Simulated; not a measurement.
Geometry relaxation, with input and output: Bi2Cl3 (part 1 of 2)

The run: geometry relaxation of Bi2Cl3 (C2/m, 10 atoms in the cell). Method and program: DFT PBE, scalar-relativistic, plane waves, PAW, no spin polarisation.

The structure derives from a Materials Project entry. It belongs to a series of runs on one base structure; here: Gd -> Bi on all its sites, cell and atoms relaxed. Figures and captions count atoms from 1; the log counts them from 0 in places.

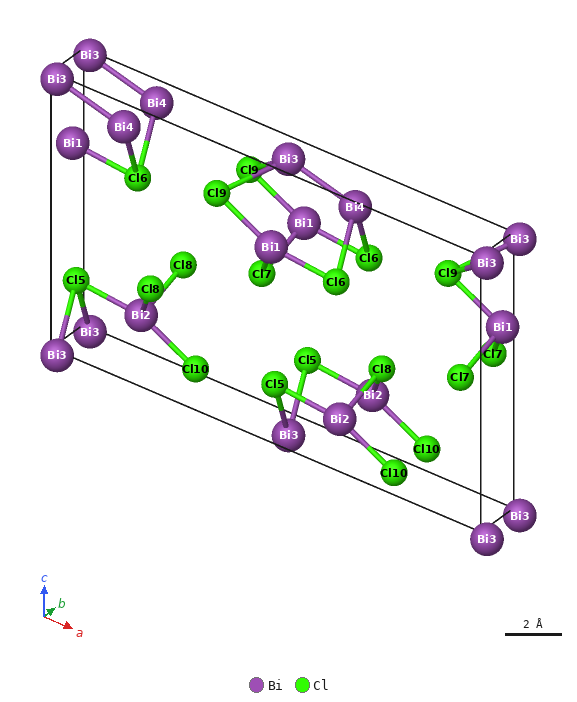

Figure 1. The structure as given in the input (ball-and-stick view of the cell 2 times as large as that of the calculation, set on its symmetry axes, seen slightly off an axis; atoms are numbered from 1 in the order of the input). An atom can appear more than once, as a periodic image. Near neighbours in the periodic cell (some may lie outside the picture): Bi has 4 Cl at 2.69 to 2.80 Å; Bi has 1 Bi at 2.97 Å and 4 Cl at 3.15 to 3.19 Å; Cl has 3 Bi at 2.69 to 3.19 Å; Cl has 2 Bi at 2.80 Å.

The input
```yaml
crystal:
  lattice:
    - [8.5084806111, -2.1834346191, 0.8379475428]
    - [8.5084806111, 2.1834346191, 0.8379475428]
    - [-4.3953649689, 0.0, 9.1543524378]
  atoms:
    - { symbol: Bi, position: [0.5123778206, 0.5123778206, 0.7073203035] }
    - { symbol: Bi, position: [0.6716713713, 0.6716713713, 0.1901468966] }
    - { symbol: Bi, position: [1.0143859328, 1.0143859328, 0.9832548908] }
    - { symbol: Bi, position: [0.1696632592, 0.1696632592, 0.9142123092] }
    - { symbol: Cl, position: [0.5204764914, 0.5204764914, 0.215722983] }
    - { symbol: Cl, position: [0.6635727006, 0.6635727006, 0.6817442171] }
    - { symbol: Cl, position: [0.9525530389, 0.9525530389, 0.5282971401] }
    - { symbol: Cl, position: [0.2314961531, 0.2314961531, 0.36917006] }
    - { symbol: Cl, position: [0.3857693034, 0.3857693034, 0.8171288125] }
    - { symbol: Cl, position: [0.7982798886, 0.7982798886, 0.0803383875] }
basis:
  ecutwfc: 420
kpoints:
  mp_grid: { grid: [6, 6, 4] }
hamiltonian:
  xc: pbe
scf:
  occupations: { method: gaussian, width: 0.02 }
output:
  forces: true
  stress: true
  eigenvalues: true
  write_density: true
  write_potential: true
  elf: true
  volumetric_format: npy
relax:
  adjacent_minimum: "off"
  f_tol: 0.01
  max_steps: 50
  cell: { stress_tol: 0.1 }
```

Launch command:
```bash
dft run input.yaml --threads 8 --pin off --max-ram 14336MiB --backend cpu --events-out ev --progress --plain --runs-dir out
```

Log
```
basis.fft_grid_basis auto: the FFT boxes are laid along the combinations [[1, -1, 0], [0, 1, 0], [0, 0, 1]] of the cell's own vectors, 4.367, 8.824 and 10.155 Å long. The dense box has 30×60×72 points. Along the cell's own vectors, as sized, it would have 60×60×72, 2.00 times as many. Of the 4 symmetry operations that the crystal satisfies within crystal.symmetry.tolerance (time reversal apart; of a slab, those that keep its plane) the dense box along the cell's own vectors carries 4, and the one as laid loses 2 of those. basis.fft_grid_basis: typed keeps the cell's own vectors: state it where this run's energies or levels are differenced outside the engine with another run's, or held beside a run that keeps those vectors. Those combinations have planes normal to reciprocal vector 3, as the cell's own vectors have. Each planar average written beside output.write_density, output.write_potential has a row for each plane of the box: 72. The volumetric files lie along those combinations, not along the cell's own vectors: a cube or XSF file states them, and fields.json those of NumPy files.
Engine: dft, x86_64-unknown-linux-gnu
Pseudopotentials: kind: paw
Pseudopotential: Bi, paw, valence charge 15, recommended cutoff 420 eV (normal), Bi.paw
Pseudopotential: Cl, paw, valence charge 7, recommended cutoff 420 eV (normal), Cl.paw
Functional definition: PBE
  parameter kappa = 0.804
  parameter beta = 0.06672455060314922
  exchange = pbe_x(kappa = kappa, mu = beta*pi^2/3)
  correlation = pbe_c(beta = beta)
Crystal: 10 atoms, lattice volume = 356.217 Å³
Basis set: ecut = 420 eV, 6957 PW (Γ), FFT grids on a1−a2, a2, a3, exchange–correlation on 60×120×144 points (8 copies of the dense FFT grid, shifted against one another)
Bands: 62, of which v1, the nominal top of the filled ones, is band 51 counted from 1 (50 counted from 0)
Symmetry: 4 space group operations
Space group: C2/m (ITA 12), of the structure as read, at distance tolerance 7.1e-5 Å
k-points: 47 of 144
Non-local potential: Bi, projectors of the file, l = 0: 2, l = 1: 2, l = 2: 2, l = 3: 2
Non-local potential: Cl, projectors of the file, l = 0: 2, l = 1: 2, l = 2: 2
PAW form: soft (Blöchl's): semilocal exchange-correlation on the pseudo side does not see the compensation charge
PAW one-centre angular grid: Bi, 590 points (default); XC on 64 Gauss nodes
PAW one-centre angular grid: Cl, 110 points (default); XC on 64 Gauss nodes
Initial density: superposition of atomic densities (neutral atoms: chi_scale 0, normalization atom), corrected by the library's trained network
Initial wavefunctions: pseudopotential atomic-orbital guess
Functional: x = pbe(κ = 0.804, μ = 0.2195149727645171), c = pbe(β = 0.06672455060314922)
SCF iter   1: F=—  HF=-56069.121995 eV  |F-HF|=—  |Δ(HF+E_count)|=         —  Δρ=3.57e-3  dr2=1.89e-1  ethr=1.77e-3  ⟨swp⟩=8.5  Hψ=13219  notcnv=0  defer=8
preconditioner: auto → Resta (q_TF=auto, 2.215 Å⁻¹)  ε∞=3.8  [insulator: Δε(μ)=0.906 eV  Ē_g=9.207 eV  σ=0.020 eV  W_gap=1.00  n_scr=66 (ndim 8)  ℏωp=15.5 eV  f_vac=0.204  D(μ)=0.00/eV (n_scr^D=0)  ε∞_Penn≈3.8]
SCF iter   2: F=—  HF=-56069.084882 eV  |F-HF|=—  |Δ(HF+E_count)|=   3.71e-2  Δρ=2.02e-3  dr2=2.65e-2  ethr=1.85e-4  ⟨swp⟩=3.0  Hψ=4254  notcnv=0  defer=94
SCF iter   3: F=—  HF=-56069.077961 eV  |F-HF|=—  |Δ(HF+E_count)|=   6.92e-3  Δρ=7.28e-4  dr2=4.95e-3  ethr=2.60e-5  ⟨swp⟩=2.0  Hψ=4145  notcnv=0  defer=94
SCF iter   4: F=—  HF=-56069.076978 eV  |F-HF|=—  |Δ(HF+E_count)|=   9.83e-4  Δρ=2.05e-4  dr2=2.62e-4  ethr=4.85e-6  ⟨swp⟩=2.0  Hψ=4370  notcnv=0  defer=94
SCF iter   5: F=—  HF=-56069.077068 eV  |F-HF|=—  |Δ(HF+E_count)|=   8.98e-5  Δρ=7.45e-5  dr2=4.06e-5  ethr=2.57e-7  ⟨swp⟩=2.0  Hψ=3872  notcnv=0  defer=94
SCF iter   6: F=—  HF=-56069.077262 eV  |F-HF|=—  |Δ(HF+E_count)|=   1.94e-4  Δρ=3.03e-5  dr2=6.45e-6  ethr=3.98e-8  ⟨swp⟩=2.0  Hψ=4077  notcnv=0  defer=94
SCF iter   7: F=—  HF=-56069.077265 eV  |F-HF|=—  |Δ(HF+E_count)|=   2.62e-6  Δρ=9.13e-6  dr2=5.32e-7  ethr=6.32e-9  ⟨swp⟩=2.0  Hψ=4117  notcnv=0  defer=94
SCF iter   8: F=-56069.077266 eV  HF=-56069.077266 eV  |F-HF|=2.49e-8  |Δ(HF+E_count)|=   5.87e-7  Δρ=3.35e-6  dr2=6.75e-8  ethr=9.80e-11  ⟨swp⟩=19.7  Hψ=24461  notcnv=0
SCF 1 converged in 8 iterations: F = -56069.077266 eV  dr2 = 6.75e-8
  greatest PAW one-centre occupation: 0.990 electrons in one spin orbital (limit 2), on the Bi atom at site 1 (counted from 0), in its partial waves of l = 2
relax step   1: F+E_penalty+E_count = -56069.07726569 eV  Δ(F+E_penalty+E_count) = +0.000e0 eV  max|allowed force component| = 4.818e-2 eV/Å  Δτ_max = 0.0000 Å  P = -0.027 GPa  Ω = 356.217 Å³  (8 SCF iters, dr2 threshold 1.00e-7 eV, accepted)
Crystal: 10 atoms, lattice volume = 355.967 Å³
Basis set: ecut = 420 eV, 6961 PW (Γ), FFT grids on a1−a2, a2, a3, exchange–correlation on 60×120×144 points (8 copies of the dense FFT grid, shifted against one another)
Initial density: handed on by an earlier stage of this run
Initial wavefunctions: those handed on with the density
iter 1 solved again at ethr=1.02e-6 eV; its pass at ethr=3.10e-3 eV (dr2=1.04e-3 eV) is discarded
SCF iter   1: F=—  HF=-56069.078297 eV  |F-HF|=—  |Δ(HF+E_count)|=         —  Δρ=5.61e-4  dr2=1.03e-3  ethr=1.02e-6  ⟨swp⟩=3.8  Hψ=14692  notcnv=0
preconditioner: auto → Resta (q_TF=auto, 2.215 Å⁻¹)  ε∞=3.9  [insulator: Δε(μ)=0.880 eV  Ē_g=9.153 eV  σ=0.020 eV  W_gap=1.00  n_scr=66 (ndim 8)  ℏωp=15.5 eV  f_vac=0.199  D(μ)=0.00/eV (n_scr^D=0)  ε∞_Penn≈3.9]
SCF iter   2: F=—  HF=-56069.078073 eV  |F-HF|=—  |Δ(HF+E_count)|=   2.24e-4  Δρ=2.47e-4  dr2=1.62e-4  ethr=1.01e-6  ⟨swp⟩=3.0  Hψ=5404  notcnv=0
SCF iter   3: F=—  HF=-56069.078064 eV  |F-HF|=—  |Δ(HF+E_count)|=   9.36e-6  Δρ=7.23e-5  dr2=1.87e-5  ethr=1.58e-7  ⟨swp⟩=2.1  Hψ=5266  notcnv=0
SCF iter   4: F=—  HF=-56069.078220 eV  |F-HF|=—  |Δ(HF+E_count)|=   1.57e-4  Δρ=2.15e-5  dr2=3.00e-6  ethr=1.83e-8  ⟨swp⟩=2.0  Hψ=3915  notcnv=0
SCF iter   5: F=—  HF=-56069.078221 eV  |F-HF|=—  |Δ(HF+E_count)|=   4.13e-7  Δρ=5.83e-6  dr2=1.95e-7  ethr=2.94e-9  ⟨swp⟩=2.0  Hψ=3764  notcnv=0
SCF iter   6: F=-56069.078221 eV  HF=-56069.078221 eV  |F-HF|=5.22e-9  |Δ(HF+E_count)|=   1.65e-7  Δρ=2.21e-6  dr2=3.49e-8  ethr=1.42e-10  ⟨swp⟩=12.0  Hψ=21723  notcnv=0
SCF 2 converged in 6 iterations: F = -56069.078221 eV  dr2 = 3.49e-8
relax step   2: F+E_penalty+E_count = -56069.07822101 eV  Δ(F+E_penalty+E_count) = -9.553e-4 eV  max|allowed force component| = 2.041e-2 eV/Å  Δτ_max = 0.0132 Å  P = -0.003 GPa  Ω = 355.967 Å³  energy of the carried Pulay correction = +2.306e-5 eV  (6 SCF iters, dr2 threshold 1.45e-7 eV, accepted)
Crystal: 10 atoms, lattice volume = 355.984 Å³
Basis set: ecut = 420 eV, 6965 PW (Γ), FFT grids on a1−a2, a2, a3, exchange–correlation on 60×120×144 points (8 copies of the dense FFT grid, shifted against one another)
iter 1 solved again at ethr=2.64e-7 eV; its pass at ethr=3.10e-3 eV (dr2=2.69e-4 eV) is discarded
SCF iter   1: F=—  HF=-56069.078535 eV  |F-HF|=—  |Δ(HF+E_count)|=         —  Δρ=2.66e-4  dr2=2.55e-4  ethr=2.64e-7  ⟨swp⟩=3.0  Hψ=14274  notcnv=0
preconditioner: auto → Resta (q_TF=auto, 2.215 Å⁻¹)  ε∞=3.9  [insulator: Δε(μ)=0.878 eV  Ē_g=9.155 eV  σ=0.020 eV  W_gap=1.00  n_scr=66 (ndim 8)  ℏωp=15.5 eV  f_vac=0.200  D(μ)=0.00/eV (n_scr^D=0)  ε∞_Penn≈3.9]
SCF iter   2: F=—  HF=-56069.078481 eV  |F-HF|=—  |Δ(HF+E_count)|=   5.45e-5  Δρ=1.16e-4  dr2=3.36e-5  ethr=2.50e-7  ⟨swp⟩=2.4  Hψ=5323  notcnv=0
SCF iter   3: F=—  HF=-56069.078490 eV  |F-HF|=—  |Δ(HF+E_count)|=   8.67e-6  Δρ=3.12e-5  dr2=3.13e-6  ethr=3.30e-8  ⟨swp⟩=2.1  Hψ=5075  notcnv=0
SCF iter   4: F=—  HF=-56069.078635 eV  |F-HF|=—  |Δ(HF+E_count)|=   1.46e-4  Δρ=9.62e-6  dr2=4.67e-7  ethr=3.07e-9  ⟨swp⟩=2.0  Hψ=4042  notcnv=0
SCF iter   5: F=—  HF=-56069.078635 eV  |F-HF|=—  |Δ(HF+E_count)|=   1.08e-7  Δρ=2.38e-6  dr2=3.43e-8  ethr=4.57e-10  ⟨swp⟩=2.0  Hψ=4175  notcnv=0
SCF iter   6: F=-56069.078635 eV  HF=-56069.078635 eV  |F-HF|=2.48e-9  |Δ(HF+E_count)|=   2.62e-8  Δρ=9.97e-7  dr2=8.35e-9  ethr=2.55e-11  ⟨swp⟩=10.7  Hψ=20224  notcnv=0
SCF 3 converged in 6 iterations: F = -56069.078635 eV  dr2 = 8.35e-9
relax step   3: F+E_penalty+E_count = -56069.07863529 eV  Δ(F+E_penalty+E_count) = -4.143e-4 eV  max|allowed force component| = 1.256e-2 eV/Å  Δτ_max = 0.0060 Å  P = +0.008 GPa  Ω = 355.984 Å³  energy of the carried Pulay correction = +2.151e-5 eV  (6 SCF iters, dr2 threshold 2.60e-8 eV, accepted)
Crystal: 10 atoms, lattice volume = 356.355 Å³
Basis set: ecut = 420 eV, 6975 PW (Γ), FFT grids on a1−a2, a2, a3, exchange–correlation on 60×120×144 points (8 copies of the dense FFT grid, shifted against one another)
iter 1 solved again at ethr=2.43e-6 eV; its pass at ethr=3.10e-3 eV (dr2=2.48e-3 eV) is discarded
SCF iter   1: F=—  HF=-56069.079585 eV  |F-HF|=—  |Δ(HF+E_count)|=         —  Δρ=8.46e-4  dr2=2.26e-3  ethr=2.43e-6  ⟨swp⟩=3.4  Hψ=14896  notcnv=0
preconditioner: auto → Resta (q_TF=auto, 2.215 Å⁻¹)  ε∞=3.9  [insulator: Δε(μ)=0.881 eV  Ē_g=9.156 eV  σ=0.020 eV  W_gap=1.00  n_scr=66 (ndim 8)  ℏωp=15.5 eV  f_vac=0.201  D(μ)=0.00/eV (n_scr^D=0)  ε∞_Penn≈3.9]
SCF iter   2: F=—  HF=-56069.079103 eV  |F-HF|=—  |Δ(HF+E_count)|=   4.82e-4  Δρ=3.71e-4  dr2=3.08e-4  ethr=2.22e-6  ⟨swp⟩=2.4  Hψ=5235  notcnv=0
SCF iter   3: F=—  HF=-56069.079104 eV  |F-HF|=—  |Δ(HF+E_count)|=   1.30e-6  Δρ=9.33e-5  dr2=2.56e-5  ethr=3.02e-7  ⟨swp⟩=2.0  Hψ=4804  notcnv=0
SCF iter   4: F=—  HF=-56069.079124 eV  |F-HF|=—  |Δ(HF+E_count)|=   1.97e-5  Δρ=2.83e-5  dr2=5.58e-6  ethr=2.51e-8  ⟨swp⟩=2.0  Hψ=3994  notcnv=0
SCF iter   5: F=—  HF=-56069.079281 eV  |F-HF|=—  |Δ(HF+E_count)|=   1.57e-4  Δρ=7.81e-6  dr2=4.08e-7  ethr=5.47e-9  ⟨swp⟩=2.0  Hψ=3747  notcnv=0
SCF iter   6: F=—  HF=-56069.079282 eV  |F-HF|=—  |Δ(HF+E_count)|=   2.84e-7  Δρ=3.22e-6  dr2=9.11e-8  ethr=4.00e-10  ⟨swp⟩=2.0  Hψ=4084  notcnv=0
SCF iter   7: F=-56069.079282 eV  HF=-56069.079282 eV  |F-HF|=4.35e-9  |Δ(HF+E_count)|=   1.84e-8  Δρ=1.05e-6  dr2=8.01e-9  ethr=9.67e-12  ⟨swp⟩=9.1  Hψ=21386  notcnv=0
SCF 4 converged in 7 iterations: F = -56069.079282 eV  dr2 = 8.01e-9
relax step   4: F+E_penalty+E_count = -56069.07928153 eV  Δ(F+E_penalty+E_count) = -6.462e-4 eV  max|allowed force component| = 1.167e-2 eV/Å  Δτ_max = 0.0214 Å  P = +0.009 GPa  Ω = 356.355 Å³  energy of the carried Pulay correction = -1.270e-5 eV  (7 SCF iters, dr2 threshold 9.86e-9 eV, accepted)
Crystal: 10 atoms, lattice volume = 356.789 Å³
Basis set: ecut = 420 eV, 6987 PW (Γ), FFT grids on a1−a2, a2, a3, exchange–correlation on 60×120×144 points (8 copies of the dense FFT grid, shifted against one another)
iter 1 solved again at ethr=7.76e-7 eV; its pass at ethr=3.10e-3 eV (dr2=7.92e-4 eV) is discarded
SCF iter   1: F=—  HF=-56069.079421 eV  |F-HF|=—  |Δ(HF+E_count)|=         —  Δρ=4.22e-4  dr2=6.71e-4  ethr=7.76e-7  ⟨swp⟩=3.4  Hψ=14596  notcnv=0
preconditioner: auto → Resta (q_TF=auto, 2.214 Å⁻¹)  ε∞=3.9  [insulator: Δε(μ)=0.882 eV  Ē_g=9.157 eV  σ=0.020 eV  W_gap=1.00  n_scr=66 (ndim 8)  ℏωp=15.5 eV  f_vac=0.202  D(μ)=0.00/eV (n_scr^D=0)  ε∞_Penn≈3.9]
SCF iter   2: F=—  HF=-56069.079275 eV  |F-HF|=—  |Δ(HF+E_count)|=   1.46e-4  Δρ=1.83e-4  dr2=9.01e-5  ethr=6.58e-7  ⟨swp⟩=2.2  Hψ=4605  notcnv=0
SCF iter   3: F=—  HF=-56069.079275 eV  |F-HF|=—  |Δ(HF+E_count)|=   2.37e-7  Δρ=4.90e-5  dr2=9.08e-6  ethr=8.84e-8  ⟨swp⟩=2.0  Hψ=4835  notcnv=0
SCF iter   4: F=—  HF=-56069.079442 eV  |F-HF|=—  |Δ(HF+E_count)|=   1.66e-4  Δρ=1.53e-5  dr2=1.56e-6  ethr=8.91e-9  ⟨swp⟩=2.0  Hψ=3901  notcnv=0
SCF iter   5: F=—  HF=-56069.079442 eV  |F-HF|=—  |Δ(HF+E_count)|=   2.41e-7  Δρ=4.40e-6  dr2=1.58e-7  ethr=1.53e-9  ⟨swp⟩=2.0  Hψ=3907  notcnv=0
SCF iter   6: F=—  HF=-56069.079442 eV  |F-HF|=—  |Δ(HF+E_count)|=   7.89e-8  Δρ=2.14e-6  dr2=3.81e-8  ethr=1.54e-10  ⟨swp⟩=2.0  Hψ=4013  notcnv=0
SCF iter   7: F=-56069.079442 eV  HF=-56069.079442 eV  |F-HF|=1.71e-9  |Δ(HF+E_count)|=   7.12e-9  Δρ=6.10e-7  dr2=2.65e-9  ethr=8.34e-12  ⟨swp⟩=8.3  Hψ=20237  notcnv=0
SCF 5 converged in 7 iterations: F = -56069.079442 eV  dr2 = 2.65e-9
relax step   5: F+E_penalty+E_count = -56069.07944192 eV  Δ(F+E_penalty+E_count) = -1.604e-4 eV  max|allowed force component| = 6.599e-3 eV/Å  Δτ_max = 0.0115 Å  P = +0.012 GPa  Ω = 356.789 Å³  energy of the carried Pulay correction = -5.259e-5 eV  (7 SCF iters, dr2 threshold 8.51e-9 eV, accepted)
Initial wavefunctions: pseudopotential atomic-orbital guess (no wavefunctions were taken with the density)
iter 1 solved again at ethr=1.51e-7 eV; its pass at ethr=3.10e-3 eV (dr2=1.54e-4 eV) is discarded
SCF iter   1: F=—  HF=-56069.079060 eV  |F-HF|=—  |Δ(HF+E_count)|=         —  Δρ=3.95e-5  dr2=1.47e-7  ethr=1.51e-7  ⟨swp⟩=4.3  Hψ=22719  notcnv=0
preconditioner: auto → Resta (q_TF=auto, 2.214 Å⁻¹)  ε∞=3.9  [insulator: Δε(μ)=0.883 eV  Ē_g=9.156 eV  σ=0.020 eV  W_gap=1.00  n_scr=66 (ndim 8)  ℏωp=15.5 eV  f_vac=0.202  D(μ)=0.00/eV (n_scr^D=0)  ε∞_Penn≈3.9]
SCF iter   2: F=—  HF=-56069.079395 eV  |F-HF|=—  |Δ(HF+E_count)|=   3.35e-4  Δρ=1.99e-5  dr2=3.80e-8  ethr=1.44e-10  ⟨swp⟩=3.0  Hψ=6029  notcnv=0
SCF iter   3: F=—  HF=-56069.079506 eV  |F-HF|=—  |Δ(HF+E_count)|=   1.11e-4  Δρ=6.60e-7  dr2=2.00e-9  ethr=3.72e-11  ⟨swp⟩=2.3  Hψ=4406  notcnv=0
SCF iter   4: F=-56069.079506 eV  HF=-56069.079506 eV  |F-HF|=8.73e-10  |Δ(HF+E_count)|=   3.58e-8  Δρ=2.09e-7  dr2=1.17e-10  ethr=1.00e-12  ⟨swp⟩=10.8  Hψ=17623  notcnv=0
SCF 6 converged in 4 iterations: F = -56069.079506 eV  dr2 = 1.17e-10
relax step   6: F+E_penalty+E_count = -56069.07950644 eV  Δ(F+E_penalty+E_count) = -6.453e-5 eV  max|allowed force component| = 6.603e-3 eV/Å  Δτ_max = 0.0000 Å  P = +0.012 GPa  Ω = 356.789 Å³  stress off target by 3.87e-2 GPa  SCF on the basis re-selected at this cell (its energy is not comparable with the rows above)  (4 SCF iters)
```

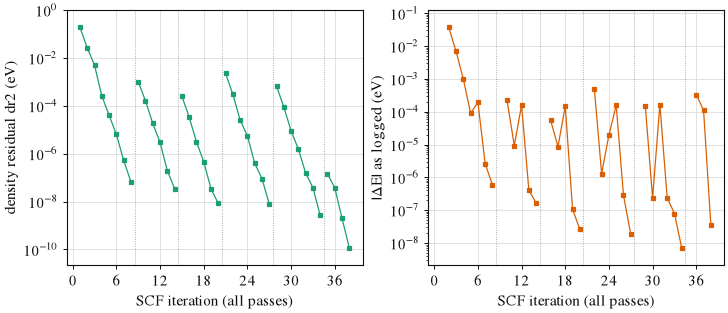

Figure 2. Convergence of the self-consistent field: density residual dr2 and size of the energy change against the SCF iteration. The dotted lines part the SCF passes of the relaxation: geometry steps, rejected trials and re-solves on a re-selected basis. The 6 passes take 4 to 8 iterations each, 38 in all.

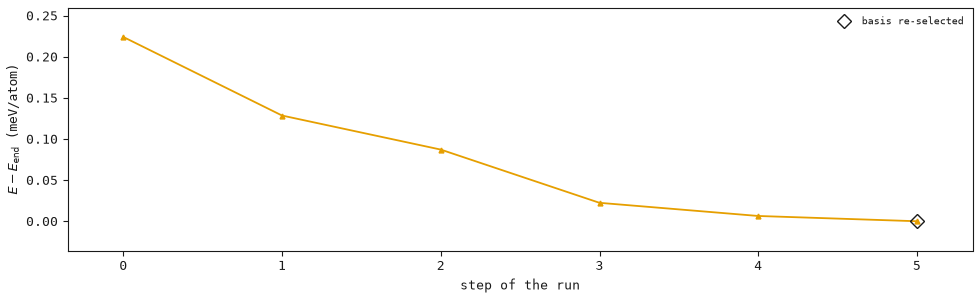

Figure 3. Progress of the relaxation, step by step (the first geometry is step 0 here and step 1 in the log).

Cost: the PBE cell relaxation behind this (10 atoms in its input) took 37 s of wall time on 8 threads of Intel Xeon 6975P-C (Granite Rapids), with a peak memory of 1.7 GiB. The host was shared with other jobs. The program was a development build.
